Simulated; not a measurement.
## Run report: Gd2Mo2C3, single-point calculation

- system: Gd2Mo2C3 (C2/m, 7 atoms in the cell)
- method: DFT PBE, scalar-relativistic, plane waves, PAW, spin-polarised

The structure derives from an entry of the Crystallography Open Database. Figures and captions count atoms from 1; the log counts them from 0 in places.

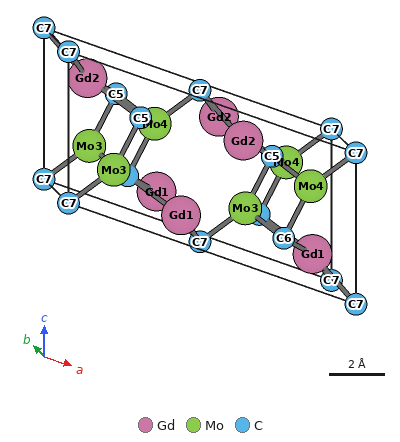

**Figure 1.** The structure as given in the input (ball-and-stick view of the cell 2 times as large as that of the calculation, set on its symmetry axes, seen slightly off an axis; atoms are numbered from 1 in the order of the input). An atom can appear more than once, as a periodic image. Near neighbours in the periodic cell (some may lie outside the picture): Gd has 5 C at 2.47 to 2.58 Å; Mo has 4 C at 2.07 to 2.17 Å; C has 3 Gd at 2.47 to 2.58 Å and 3 Mo at 2.10 to 2.17 Å; C has 4 Gd at 2.58 Å and 2 Mo at 2.07 Å.

**The input**
```yaml
crystal:
  lattice:
    - [5.95471774, -1.68432728, 0.0]
    - [5.95471774, 1.68432728, 0.0]
    - [-2.26656523, 0.0, 5.31131726]
  atoms:
    - { symbol: Gd, position: [0.39147, 0.39147, 0.18063], spin: 7.0 }
    - { symbol: Gd, position: [0.60853, 0.60853, 0.81937], spin: 7.0 }
    - { symbol: Mo, position: [0.15766, 0.15766, 0.3259] }
    - { symbol: Mo, position: [0.84234, 0.84234, 0.6741] }
    - { symbol: C, position: [0.2512, 0.2512, 0.732] }
    - { symbol: C, position: [0.7488, 0.7488, 0.268] }
    - { symbol: C, position: [0.0, 0.0, 0.0] }
basis:
  ecutwfc: 420
kpoints:
  mp_grid: { grid: [6, 6, 4] }
hamiltonian:
  xc: pbe
scf:
  occupations: { method: gaussian, width: 0.1 }
  lower_state_search: "off"
output:
  forces: true
  stress: true
  eigenvalues: true
  populations: true
  hubbard: { sites: [{ species: Gd, l: f }] }
magnetization:
  spin_polarized: true
```

Machine: 8 threads of AMD EPYC (Zen 5), 32 GiB of memory available, shared host.

Command:
```bash
dft run input.yaml --threads 8 --pin off --max-ram 14336MiB --backend cpu --events-out ev --progress --plain --runs-dir out
```

**Log**
```
Gd: projections on atomic orbitals take those of the free atom [Kr 4d10] 4f7 5s2 5p6 5d1 6s2, of charge +0.00 (hamiltonian.pseudopotentials.projection_atoms); the dataset's partial waves leave at most 2.5e-4 of an orbital's norm unspanned inside its sphere
Engine: dft, x86_64-unknown-linux-gnu
Pseudopotentials: kind: paw
Pseudopotential: Gd, paw, valence charge 18, recommended cutoff 420 eV (normal), Gd.paw
Pseudopotential: Mo, paw, valence charge 14, recommended cutoff 420 eV (normal), Mo.paw
Pseudopotential: C, paw, valence charge 4, recommended cutoff 420 eV (normal), C.paw
Functional definition: PBE
  parameter kappa = 0.804
  parameter beta = 0.06672455060314922
  exchange = pbe_x(kappa = kappa, mu = beta*pi^2/3)
  correlation = pbe_c(beta = beta)
Crystal: 7 atoms, lattice volume = 106.542 Å³
Basis set: ecut = 420 eV, 2089 PW (Γ), exchange–correlation on 90×90×80 points (8 copies of the dense FFT grid, shifted against one another)
Bands: 54, of which v1, the nominal top of the filled ones, is band 38 counted from 1 (37 counted from 0)
Symmetry: 4 space group operations
Space group: C2/m (ITA 12), of the structure as read, at distance tolerance 4.7e-5 Å
Magnetic group: BNS 12.58 (UNI 65), of the structure as read, at distance tolerance 4.7e-5 Å
k-points: 47 of 144
Non-local potential: Gd, projectors of the file, l = 0: 3, l = 1: 2, l = 2: 2, l = 3: 3
Non-local potential: Mo, projectors of the file, l = 0: 3, l = 1: 2, l = 2: 2, l = 3: 1
Non-local potential: C, projectors of the file, l = 0: 2, l = 1: 2, l = 2: 1
PAW form: soft (Blöchl's): semilocal exchange-correlation on the pseudo side does not see the compensation charge
PAW one-centre angular grid: Gd, 590 points (default); XC on 64 Gauss nodes
PAW one-centre angular grid: Mo, 590 points (default); XC on 64 Gauss nodes
PAW one-centre angular grid: C, 110 points (default); XC on 64 Gauss nodes
Initial density: superposition of atomic densities (chi_scale 0.1, normalization cell, long waves kept (reshape's long-wave potential 0.04 eV rms))
Starting moments: Σ|m| = 14 μB on 2 of 7 sites
Initial wavefunctions: pseudopotential atomic-orbital guess
Functional: x = pbe(κ = 0.804, μ = 0.2195149727645171), c = pbe(β = 0.06672455060314922)
SCF iter   1: F=—  HF=-29346.250391 eV  |F-HF|=—  |Δ(HF+E_count)|=         —  Δρ=2.14e-1 (↑2.14e-1 ↓1.59e-1)  dr2=2.29e2  dr2_m=7.71e0  M=9.982 μB ∫|m|=10.355 μB  β_m=0.07  ethr=3.10e-3  ⟨swp⟩=6.0  Hψ=16776  notcnv=0
Mixer restart at iter 1: flushing history
preconditioner: auto → Kerker (q_TF=auto, 2.579 Å⁻¹)  [metal: Δε(μ)=0.001 eV  Ē_g=10.002 eV  σ=0.100 eV  W_gap=0.00  n_scr=38 (ndim 8)  ℏωp=26.9 eV  f_vac=0.000  D(μ)=41.75/eV (n_scr^D=1066)]
spin=Collinear: Kerker preconditioning applied to the charge; magnetization (m = ρ↑ − ρ↓) channel mixes plain (no charge-response kernel on spin).
SCF iter   2: F=—  HF=-29338.571693 eV  |F-HF|=—  |Δ(HF+E_count)|=    7.68e0  Δρ=2.06e-1 (↑1.84e-1 ↓2.06e-1)  dr2=7.28e1  dr2_m=3.05e1  M=14.298 μB ∫|m|=14.671 μB  β_m=0.58  ethr=3.10e-3  ⟨swp⟩=3.4  Hψ=10111  notcnv=0  defer=515
Mixer restart at iter 2: flushing history
SCF iter   3: F=—  HF=-29330.919888 eV  |F-HF|=—  |Δ(HF+E_count)|=    7.65e0  Δρ=1.19e-1 (↑9.58e-2 ↓1.19e-1)  dr2=3.85e1  dr2_m=7.73e0  M=14.103 μB ∫|m|=14.565 μB  β_m=0.42  ethr=3.10e-3  ⟨swp⟩=3.0  Hψ=10711  notcnv=0  defer=422
Mixer restart at iter 3: flushing history
SCF iter   4: F=—  HF=-29328.099594 eV  |F-HF|=—  |Δ(HF+E_count)|=    2.82e0  Δρ=8.46e-2 (↑6.42e-2 ↓8.46e-2)  dr2=2.37e1  dr2_m=3.24e0  M=14.043 μB ∫|m|=14.547 μB  β_m=0.56  ethr=3.10e-3  ⟨swp⟩=2.8  Hψ=8516  notcnv=0  defer=422
Mixer restart at iter 4: flushing history
SCF iter   5: F=—  HF=-29326.638964 eV  |F-HF|=—  |Δ(HF+E_count)|=    1.46e0  Δρ=5.39e-2 (↑3.79e-2 ↓5.39e-2)  dr2=1.19e1  dr2_m=9.49e-1  M=14.025 μB ∫|m|=14.520 μB  β_m=0.79  ethr=3.10e-3  ⟨swp⟩=2.8  Hψ=8604  notcnv=0  defer=430
Mixer restart at iter 5: flushing history
SCF iter   6: F=—  HF=-29327.082578 eV  |F-HF|=—  |Δ(HF+E_count)|=   4.44e-1  Δρ=2.78e-2 (↑2.00e-2 ↓2.78e-2)  dr2=4.17e0  dr2_m=1.15e-1  M=14.004 μB ∫|m|=14.493 μB  β_m=1.00  ethr=3.10e-3  ⟨swp⟩=2.9  Hψ=7899  notcnv=0  defer=426
SCF iter   7: F=—  HF=-29328.788374 eV  |F-HF|=—  |Δ(HF+E_count)|=    1.71e0  Δρ=1.21e-2 (↑9.14e-3 ↓1.21e-2)  dr2=3.95e-1  dr2_m=1.27e-2  M=13.986 μB ∫|m|=14.466 μB  β_m=0.30  ethr=3.10e-3  ⟨swp⟩=3.0  Hψ=8905  notcnv=0  defer=421
Mixer restart at iter 7: flushing history
spin-set hold released at iteration 7 (site moments contracting): the magnetisation degrees of freedom join the quasi-Newton model from the next iteration; the mixer history was flushed
SCF iter   8: F=—  HF=-29330.190554 eV  |F-HF|=—  |Δ(HF+E_count)|=    1.40e0  Δρ=9.20e-3 (↑6.53e-3 ↓9.20e-3)  dr2=2.40e-1  dr2_m=8.39e-3  M=14.000 μB ∫|m|=14.484 μB  β_m=0.65  ethr=5.19e-4  ⟨swp⟩=1.8  Hψ=7159  notcnv=0  defer=413
SCF iter   9: F=—  HF=-29331.542324 eV  |F-HF|=—  |Δ(HF+E_count)|=    1.35e0  Δρ=2.06e-3 (↑2.06e-3 ↓2.06e-3)  dr2=2.04e-2  dr2_m=3.29e-4  M=14.009 μB ∫|m|=14.497 μB  β_m=0.68  ethr=3.15e-4  ⟨swp⟩=2.7  Hψ=9986  notcnv=0  defer=413
SCF iter  10: F=—  HF=-29331.537880 eV  |F-HF|=—  |Δ(HF+E_count)|=   4.44e-3  Δρ=1.14e-3 (↑1.14e-3 ↓8.95e-4)  dr2=8.47e-3  dr2_m=1.04e-4  M=14.006 μB ∫|m|=14.492 μB  β_m=0.74  ethr=2.69e-5  ⟨swp⟩=2.1  Hψ=8015  notcnv=0  defer=406
SCF iter  11: F=—  HF=-29331.536565 eV  |F-HF|=—  |Δ(HF+E_count)|=   1.32e-3  Δρ=4.25e-4 (↑3.94e-4 ↓4.25e-4)  dr2=1.31e-3  dr2_m=8.20e-6  M=14.000 μB ∫|m|=14.483 μB  β_m=0.87  ethr=1.11e-5  ⟨swp⟩=2.1  Hψ=7080  notcnv=0  defer=406
SCF iter  12: F=—  HF=-29331.536565 eV  |F-HF|=—  |Δ(HF+E_count)|=   5.23e-8  Δρ=2.02e-4 (↑2.02e-4 ↓1.65e-4)  dr2=2.20e-4  dr2_m=1.53e-6  M=13.999 μB ∫|m|=14.480 μB  β_m=0.81  ethr=1.73e-6  ⟨swp⟩=2.0  Hψ=7262  notcnv=0  defer=406
SCF iter  13: F=—  HF=-29331.536464 eV  |F-HF|=—  |Δ(HF+E_count)|=   1.00e-4  Δρ=2.17e-4 (↑2.08e-4 ↓2.17e-4)  dr2=3.15e-4  dr2_m=5.09e-7  M=13.996 μB ∫|m|=14.476 μB  β_m=0.68  ethr=2.89e-7  ⟨swp⟩=2.0  Hψ=8810  notcnv=0  defer=406
SCF iter  14: F=—  HF=-29331.536398 eV  |F-HF|=—  |Δ(HF+E_count)|=   6.65e-5  Δρ=5.97e-5 (↑5.97e-5 ↓4.51e-5)  dr2=2.41e-5  dr2_m=1.56e-7  M=13.997 μB ∫|m|=14.477 μB  β_m=0.80  ethr=2.89e-7  ⟨swp⟩=2.4  Hψ=6988  notcnv=0  defer=406
SCF iter  15: F=—  HF=-29331.536394 eV  |F-HF|=—  |Δ(HF+E_count)|=   4.15e-6  Δρ=1.28e-5 (↑1.11e-5 ↓1.28e-5)  dr2=9.79e-7  dr2_m=1.59e-8  M=13.997 μB ∫|m|=14.477 μB  β_m=0.90  ethr=3.17e-8  ⟨swp⟩=2.3  Hψ=8116  notcnv=0  defer=406
SCF iter  16: F=-29331.536394 eV  HF=-29331.536394 eV  |F-HF|=3.39e-8  |Δ(HF+E_count)|=   3.44e-8  Δρ=4.03e-6 (↑3.82e-6 ↓4.03e-6)  dr2=8.75e-8  dr2_m=3.48e-10  M=13.997 μB ∫|m|=14.477 μB  ethr=1.32e-10  ⟨swp⟩=12.2  Hψ=29118  notcnv=0
SCF 1 converged in 16 iterations: F = -29331.536394 eV  dr2 = 8.75e-8
  greatest PAW one-centre occupation: 0.999 electrons in one spin orbital (limit 2), on the Gd atom at site 1 (counted from 0), in its partial waves of l = 0
```

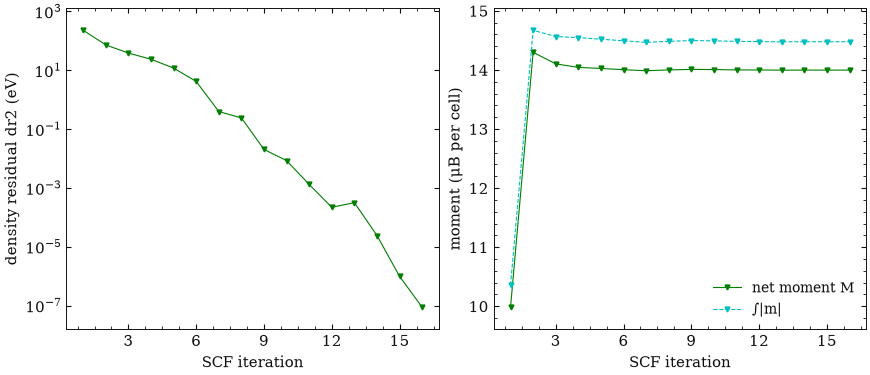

**Figure 2.** Convergence of the self-consistent field: density residual dr2 and magnetic moment against the SCF iteration. The residual falls almost steadily, with no more than small rises. The net moment goes from 10.0 to 14.0 μB per cell.

```
SCF converged after 16 iterations
Magnetization: 13.9969 μB (44.9984 up, 31.0016 down)
Absolute magnetization: 14.4776 μB (∫|ρ↑−ρ↓|, with the PAW one-centre terms)
Spin contamination: 0.1435 ħ² per cell (⟨S²⟩ above its minimum at these occupations)
Per-site moments (μB) at R_I (Å): [(6.853104009351111, 1.019227359287148), (6.853104009351113, 1.019227359287148), (-0.03994257393308269, 0.8547279408282642), (-0.03994257393308185, 0.8547279408282645), (-0.026660531883906526, 0.8664259741808669), (-0.0266605318839062, 0.8664259741808674), (-0.04001013597075549, 0.8547279408282642)]
Free energy (F): -29331.536394 eV
Harris-Foulkes:  -29331.536394 eV  (|F-HF|=3.39e-8)
Internal energy: -29331.525317 eV  (E = F + TS)
E sigma→0 (E₀):  -29331.530855 eV
Entropy (-TS):   -0.011077 eV (-1.582 meV/atom)
Fermi energy:    15.415077 eV
--- Per-component energies (eV) ---
  E_band       = -86.946863
  E_kinetic    = 1954.607757
  E_local      = -5924.778875  (includes V_loc(G=0)·N_el)
  E_nonlocal   = 936.535023
  E_hartree    = 2301.251704
  E_xc         = -981.152694
  E_vxc        = -1147.113026  (∫ρ·V_xc dr)
  E_paw        = -19593.685821  (= ΣΔE_a)
  E_vpaw       = -508.701939  (= ΣTr[D̂ρ^β])
  E_aug_tail   = 0.000082  (compensation charges beyond the density's cutoff)
  E_ewald      = -8024.302493
  E_smearing   = -0.011077  (= −TS)
  E_closure    = 0.000000  (closes the sum)
  Σ components = -29331.536394   (vs F -29331.536394, Δ=0.00e0)
--- Forces (eV/Å), atoms counted from 1 ---
  atom   1  Gd    -0.05770202    -0.00000000    -0.08181075
  atom   2  Gd     0.05770202     0.00000000     0.08181075
  atom   3  Mo     0.10590941    -0.00000000    -0.09652670
  atom   4  Mo    -0.10590941     0.00000000     0.09652670
  atom   5  C     -0.05717025    -0.00000000    -0.05812502
  atom   6  C      0.05717025     0.00000000     0.05812502
  atom   7  C     -0.00000000     0.00000000     0.00000000
  max |Σ_I F_I| component: 2.08e-17 eV/Å
--- Stress (GPa, compression-positive) ---
       -1.026623       0.000000      -0.394948
        0.000000      -0.774157      -0.000000
       -0.394948      -0.000000      -1.478971
  P = ⅓ Tr σ = -1.0933 GPa (-10.933 kbar)
--- Band table (eV; the first three rows and the last of 94) ---
  k-point 0 ↑: bands = ["-45.5282", "-45.4606", "-28.7647", "-28.7255", "-19.8929", "-19.6768", "-19.6063", "-19.5003", "-19.4986", "-19.4575", "-6.5350", "-6.3512", "-6.2694", "-6.0322", "-5.9020", "-5.8750", "4.0480", "5.2343", "6.2802", "10.0948", "10.7439", "11.3614", "11.3758", "11.5032", "11.5505", "11.5706", "11.6412", "11.6429", "11.6700", "11.6916", "11.7125", "11.7190", "11.7221", "11.7372", "11.7417", "11.7553", "12.0764", "12.2014", "12.4262", "12.9529", "13.7798", "14.0223", "14.3602", "14.7165", "14.8174", "15.5932", "16.2916", "17.0332", "17.6289", "17.9172", "18.3288", "18.6927", "19.3839", "19.7343"]
  k-point 1 ↑: bands = ["-45.5282", "-45.4606", "-28.7601", "-28.7303", "-19.8893", "-19.6772", "-19.6056", "-19.4998", "-19.4985", "-19.4606", "-6.4947", "-6.3647", "-6.2738", "-6.0751", "-5.9130", "-5.8650", "4.3339", "5.1882", "6.0324", "10.2931", "10.6455", "11.3602", "11.3739", "11.4615", "11.4797", "11.6078", "11.6447", "11.6587", "11.6837", "11.6972", "11.7153", "11.7222", "11.7361", "11.7474", "11.7660", "11.8972", "12.1511", "12.2484", "12.4545", "12.9396", "13.0037", "13.7083", "14.3299", "14.8730", "15.3200", "15.7953", "16.0254", "17.2009", "17.4635", "18.1835", "18.3992", "18.4286", "19.3027", "19.7285"]
  k-point 2 ↑: bands = ["-45.5282", "-45.4606", "-28.7531", "-28.7377", "-19.8856", "-19.6776", "-19.6049", "-19.4993", "-19.4983", "-19.4637", "-6.4464", "-6.3813", "-6.2713", "-6.1297", "-5.9207", "-5.8584", "4.8391", "5.0253", "5.6744", "10.7306", "10.8535", "11.1130", "11.3490", "11.4178", "11.4500", "11.5854", "11.6224", "11.6522", "11.6809", "11.6845", "11.7072", "11.7231", "11.7414", "11.7695", "11.7829", "11.7877", "11.9992", "12.2278", "12.2785", "12.7076", "13.1931", "13.5277", "14.4206", "14.9305", "15.6289", "16.1075", "16.1750", "16.7394", "17.2269", "18.2303", "18.2845", "18.5074", "19.1420", "19.7325"]
  k-point 46 ↓: bands = ["-45.5690", "-45.5014", "-25.7153", "-25.6750", "-19.9220", "-19.7162", "-19.6654", "-19.5630", "-19.5396", "-19.4909", "-4.4508", "-4.3384", "-4.0496", "-3.7884", "-3.6562", "-3.5820", "4.9588", "5.2587", "5.7049", "10.4395", "11.1494", "11.6323", "11.7697", "11.8719", "12.0811", "12.3420", "13.3391", "13.8072", "14.7336", "14.8518", "14.9157", "15.0101", "16.2453", "16.3404", "16.7539", "16.7869", "16.8608", "16.8898", "16.8911", "16.9104", "16.9390", "16.9434", "16.9435", "16.9934", "17.0429", "17.1426", "17.3064", "17.6806", "18.6187", "18.9131", "19.2582", "19.6668", "20.0700", "20.1235"]
--- Löwdin populations: 7 sites ---
  site symbol       q [e]    m [muB]
     0     Gd     17.6165     7.1113
     1     Gd     17.6165     7.1113
     2     Mo     13.4221    -0.0550
     3     Mo     13.4221    -0.0550
     4      C      4.5688    -0.0308
     5      C      4.5688    -0.0308
     6      C      4.5916    -0.0554
  spilling = 0.002548 (of n_electrons = 76.000000)
--- Occupation matrices: 2 shells (Löwdin-built; ε = 2.00e-2, provisional) ---
  Gd0 f_4F: site group Cs (m)
  Gd0 f_4F up     Tr n = 6.9837  λ = 0.996 0.997 0.997 0.998 0.998 0.998 0.999  [7× z3 0.14 A'(0.57)]
  Gd0 f_4F dn     Tr n = 0.1199  λ = 0.007 0.012 0.015 0.019 0.019 0.023 0.025  [7× z3 0.14 A'(0.57)]
  Gd1 f_4F: site group Cs (m)
  Gd1 f_4F up     Tr n = 6.9837  λ = 0.996 0.997 0.997 0.998 0.998 0.998 0.999  [7× z3 0.14 A'(0.57)]
  Gd1 f_4F dn     Tr n = 0.1199  λ = 0.007 0.012 0.015 0.019 0.019 0.023 0.025  [7× z3 0.14 A'(0.57)]
  Tr n, λ and their labels are of the run-group-symmetrised matrices; stabiliser: 4 of 8 elements of G0×{1,Θ} (closed), max defect 2.9e-15 at τ = 4.2e-3
```

**File populations.tsv**
```
# site	symbol	l	j	q_up	q_dn
# orbitals = lowdin
# n_electrons = 76.000000
# spilling = 0.002548
# projection_atom_Gd: [Kr 4d10] 4f7 5s2 5p6 5d1 6s2
0	Gd	0_5S	-	0.976426	0.978636
0	Gd	0_6S	-	0.232949	0.204607
0	Gd	1_5P	-	2.985142	2.975650
0	Gd	2_5D	-	1.185625	0.973773
0	Gd	3_4F	-	6.983717	0.119935
1	Gd	0_5S	-	0.976426	0.978636
1	Gd	0_6S	-	0.232949	0.204607
1	Gd	1_5P	-	2.985142	2.975650
1	Gd	2_5D	-	1.185625	0.973773
1	Gd	3_4F	-	6.983717	0.119935
2	Mo	0_4S	-	0.969649	0.969349
2	Mo	0_5S	-	0.250362	0.246763
2	Mo	1_4P	-	2.986676	2.985732
2	Mo	2_4D	-	2.476868	2.536719
3	Mo	0_4S	-	0.969649	0.969349
3	Mo	0_5S	-	0.250362	0.246763
3	Mo	1_4P	-	2.986676	2.985732
3	Mo	2_4D	-	2.476868	2.536719
4	C	0_2S	-	0.658310	0.662972
4	C	1_2P	-	1.610685	1.636832
5	C	0_2S	-	0.658310	0.662972
5	C	1_2P	-	1.610685	1.636832
6	C	0_2S	-	0.659704	0.665911
6	C	1_2P	-	1.608388	1.657563
```

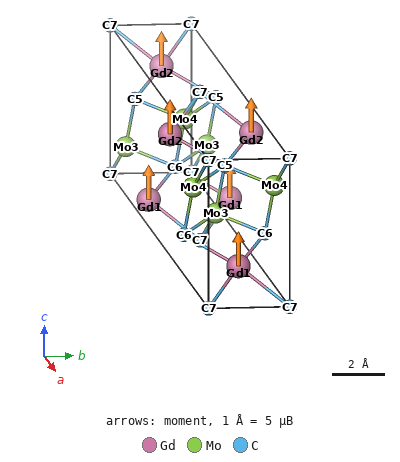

**Figure 3.** Magnetic moments of the sites as orange arrows (ball-and-stick view of the cell 2 times as large as that of the calculation, set on its symmetry axes, seen at an oblique angle; atoms are numbered from 1 in the order of the input); small moments hardly show. The run is collinear, so the axis drawn is arbitrary. Site moments: Gd1, Gd2 (6.85 μB). They are counted near the atoms and needn't add up to the moment of the cell.

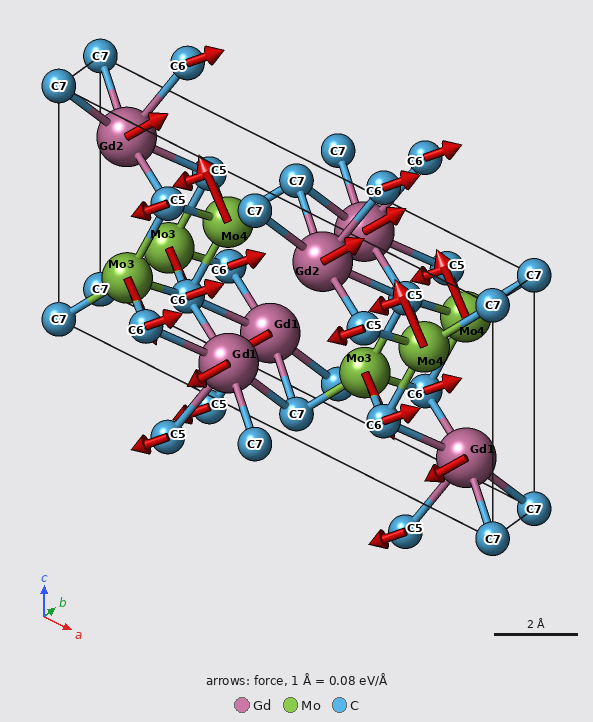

**Figure 4.** Forces on the atoms as red arrows (ball-and-stick view of the cell 2 times as large as that of the calculation, set on its symmetry axes, seen slightly off an axis; bonded neighbours outside the cell are drawn too; atoms are numbered from 1 in the order of the input). The largest act on Mo3, Mo4 (0.14 eV/Å); Gd1, Gd2 (0.10 eV/Å); C5, C6 (0.08 eV/Å). The geometry is not a stationary point of this energy.

**Key numbers**

- outcome: converged
- space group (tolerance 0.01 Å): C2/m (12)
- electrons treated: 76
- free energy: −29331.5364 eV
- Fermi energy: 15.415 eV
- gap on the k-point mesh: none (metallic)
- net moment of the cell: 14.00 μB
- integrated absolute moment: 14.48 μB
- pressure: −1.09 GPa
- largest force (length of the vector): 0.143 eV/Å
- wall time: 3.3 s (CPU time 23 s)
- peak memory: 1 GiB

**Remarks**

The electronic state found may not be the lowest one.
